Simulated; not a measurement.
## NH$_{3}$: geometry relaxation

NH$_{3}$, computed with RKS PBE0-D4/def2-TZVP.

Figures and captions count atoms from 1; the log counts them from 0 in places.

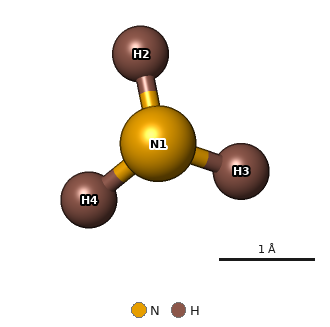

The input geometry (ball-and-stick view, seen on its broad side; atoms are numbered from 1 in the order of the input). Bond lengths as drawn: H–N 1.01 Å.

## Input
```yaml
crystal:
  periodic: [false, false, false]
  atoms:
    - {symbol: N, position_ang: [-0.068141, 0.073209, -2.232981]}
    - {symbol: H, position_ang: [0.653216, -0.624316, -2.370552]}
    - {symbol: H, position_ang: [-0.953785, -0.362468, -2.460888]}
    - {symbol: H, position_ang: [0.090361, 0.806271, -2.913457]}
basis:
  gaussian: {orbitals: def2-TZVP}
hamiltonian: {xc: pbe0, dispersion: d4}
relax: {f_tol: 0.005, max_steps: 200}
```

Machine: 4 threads of Arm Neoverse V1, 23 GiB of memory available, shared host.

Command:
```bash
dft run in.yaml --threads 4 --pin off --events-out ev --progress --plain --max-ram 9574MiB
```

## The program's output
```
Functional definition: PBE0
  name "PBE0"
  cite "Adamo & Barone, J. Chem. Phys. 110, 6158 (1999) doi:10.1063/1.478522"
  cite "Perdew, Burke & Ernzerhof, Phys. Rev. Lett. 77, 3865 (1996) doi:10.1103/PhysRevLett.77.3865"
  parent pbe
  parameter a = 0.25
  parameter kappa = 0.804
  parameter beta = 0.06672455060314922
  exchange = (1 - a)*pbe_x(kappa = kappa, mu = beta*pi^2/3) + a*exact_x
  correlation = pbe_c(beta = beta)
287 factors; their error is unknown
mean field evaluation 1: about -1532.4611 eV, gradient 5.4e1 eV
mean field evaluation 2: about -1528.0153 eV, gradient 6.8e1 eV
mean field evaluation 4: about -1537.8009 eV, gradient 1.4e-1 eV
mean field evaluation 8: about -1537.7992 eV, gradient 2.2e-1 eV
mean field -1537.79925752 eV, -56.5130803563 hartree, gradient 2.3e-5 eV, S^2 0.000000; 0 other end points of the search recorded, 0 dependent functions left out
the calculation of the forces begins
reference -1537.79927382 eV, -56.5130809550 hartree; 5, 5 occupied and 44, 44 virtual orbitals, 287 factors
relax step   1: F+E_penalty+E_count = -1537.80837201 eV  Δ(F+E_penalty+E_count) = +0.000e0 eV  max|allowed force component| = 2.717e-2 eV/Å  Δτ_max = 0.0000 Å  (21 SCF iters, accepted)
these checks for a lower state are left out or cut short: starts, cluster_reference, orbital_swaps, neighbouring_geometries, increment
287 factors; their error is unknown
mean field evaluation 16: about -1537.8010 eV, gradient 5.9e-5 eV
mean field -1537.79930222 eV, -56.5130819989 hartree, gradient 8.6e-6 eV, S^2 0.000000; 0 other end points of the search recorded, 0 dependent functions left out
the calculation of the forces begins
reference -1537.79931851 eV, -56.5130825975 hartree; 5, 5 occupied and 44, 44 virtual orbitals, 287 factors
relax step   2: F+E_penalty+E_count = -1537.80841600 eV  Δ(F+E_penalty+E_count) = -4.399e-5 eV  max|allowed force component| = 1.318e-2 eV/Å  Δτ_max = 0.0010 Å  (25 SCF iters, accepted)
these checks for a lower state are left out or cut short: starts, cluster_reference, orbital_swaps, neighbouring_geometries, increment
287 factors; their error is unknown
mean field -1537.79931067 eV, -56.5130823093 hartree, gradient 8.6e-6 eV, S^2 0.000000; 0 other end points of the search recorded, 0 dependent functions left out
the calculation of the forces begins
reference -1537.79932695 eV, -56.5130829075 hartree; 5, 5 occupied and 44, 44 virtual orbitals, 287 factors
relax step   3: F+E_penalty+E_count = -1537.80842690 eV  Δ(F+E_penalty+E_count) = -1.090e-5 eV  max|allowed force component| = 3.520e-3 eV/Å  Δτ_max = 0.0012 Å  (26 SCF iters, accepted)
287 factors; their error is unknown
mean field evaluation 32: about -1537.7993 eV, gradient 4.9e-5 eV
```

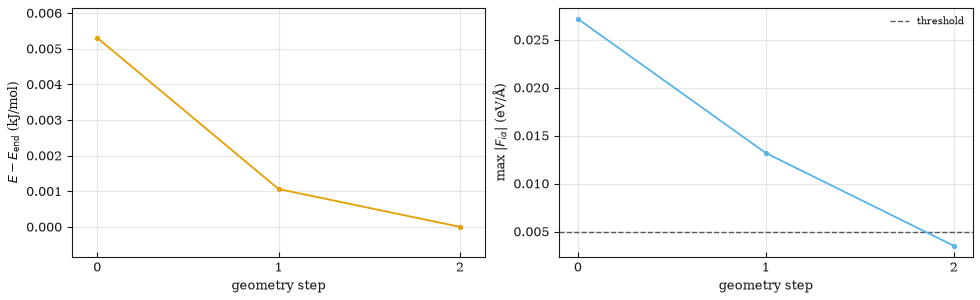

Progress of the relaxation, step by step (the first geometry is step 0 here and step 1 in the log). Over 2 geometry steps the energy falls by 0.01 kJ/mol. The largest force component goes from 0.027 to 0.0035 eV/Å. The atoms keep their places after the best rigid fit (all moves are under 0.005 Å).

```
mean field -1537.79931067 eV, -56.5130823093 hartree, gradient 8.6e-6 eV, S^2 0.000000; 1 other end points of the search recorded, 0 dependent functions left out
the calculation of the forces begins
reference -1537.79932695 eV, -56.5130829075 hartree; 5, 5 occupied and 44, 44 virtual orbitals, 287 factors
Total energy: -1537.80844318 eV, -56.5134179228 hartree
Atom 0 at    -0.067975     0.073726    -2.231083 Å, force    -0.001505     0.000268    -0.003520 eV/Å
Atom 1 at     0.652384    -0.623989    -2.371301 Å, force    -0.001199     0.001092     0.000132 eV/Å
Atom 2 at    -0.952495    -0.361950    -2.461815 Å, force     0.002098     0.000198     0.001304 eV/Å
Atom 3 at     0.089737     0.804908    -2.913679 Å, force     0.000606    -0.001558     0.002085 eV/Å
Dipole moment:    -0.001992    -0.125820    -0.329508 e Å
```

## Trajectory as extended XYZ (Å, eV, eV/Å), 3 frames, from step=1 to step=3
```
4
Properties=species:S:1:pos:R:3:forces:R:3 step=1 energy=-1537.80837
N    -0.0681    0.0732   -2.2330   -0.0024  -0.0071   0.0097
H     0.6532   -0.6243   -2.3706   -0.0172   0.0121  -0.0055
H    -0.9538   -0.3625   -2.4609    0.0272   0.0127  -0.0057
H     0.0904    0.8063   -2.9135   -0.0076  -0.0178   0.0016
4
Properties=species:S:1:pos:R:3:forces:R:3 step=2 energy=-1537.80842
N    -0.0681    0.0734   -2.2322    0.0010   0.0012   0.0132
H     0.6527   -0.6241   -2.3709   -0.0021   0.0002  -0.0038
H    -0.9529   -0.3621   -2.4613    0.0032   0.0013  -0.0050
H     0.0900    0.8055   -2.9135   -0.0021  -0.0028  -0.0044
4
Properties=species:S:1:pos:R:3:forces:R:3 step=3 energy=-1537.80843
N    -0.0680    0.0737   -2.2311   -0.0015   0.0003  -0.0035
H     0.6524   -0.6240   -2.3713   -0.0012   0.0011   0.0001
H    -0.9525   -0.3619   -2.4618    0.0021   0.0002   0.0013
H     0.0897    0.8049   -2.9137    0.0006  -0.0016   0.0021
```

## Summary

| quantity | value |
| --- | --- |
| outcome | converged |
| total energy | −1537.8084 eV |
| mean-field energy | −1537.7993 eV |
| dispersion energy | −0.0091 eV |
| SCF solution under orbital rotations | stable |
| largest force (length of the vector) at the end | 0.004 eV/Å |
| dipole moment | 1.69 D |
| wall time | 0.6 s (CPU time 1.8 s) |
| peak memory | 0.55 GiB |
